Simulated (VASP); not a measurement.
# Neighbours in Cs₂LiYCl₆, shell by shell

Cs₂LiYCl₆ in the cubic space group Fm3̄m, a = 10.132 Å. Cell and atoms were relaxed with LDA in VASP.

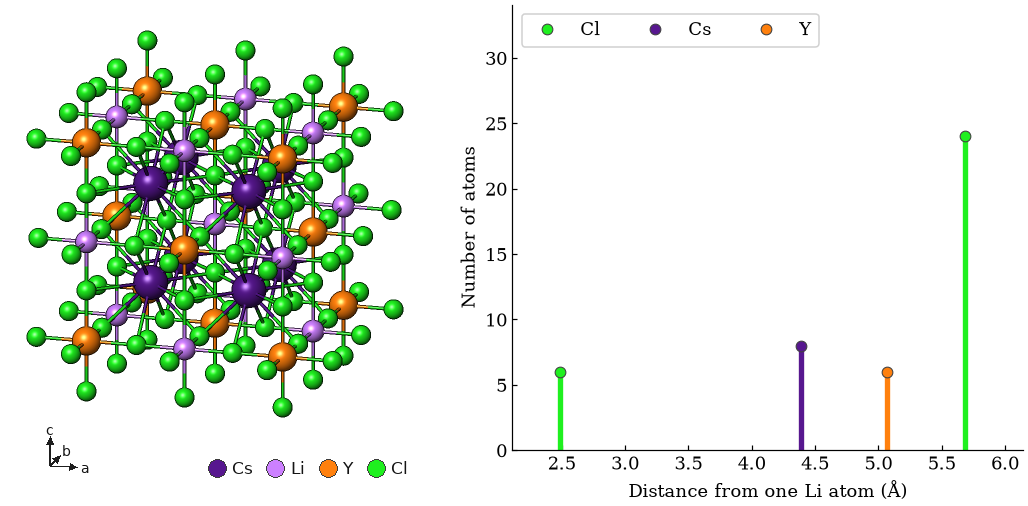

Counting outward from one Li, the atoms come in shells: 6 Cl at 2.48 Å, 8 Cs at 4.39 Å, 6 Y at 5.07 Å and 24 Cl at 5.69 Å. A pair distribution function has its peaks at these distances, each broadened by the atoms' motion.

| distance (Å) | element | atoms |
| --- | --- | --- |
| 2.483 | Cl | 6 |
| 4.387 | Cs | 8 |
| 5.066 | Y | 6 |
| 5.686 | Cl | 24 |

The run (VASP, cell relaxation, LDA, Cs2LiYCl6, 10 atoms, k-mesh 3×3×3, cutoff 350 eV) took 2 min on 1 × NVIDIA H100 80GB HBM3 (shared with other runs) with 1 MPI rank × 5 threads of AMD EPYC 7R13 (Zen 3), shared host.
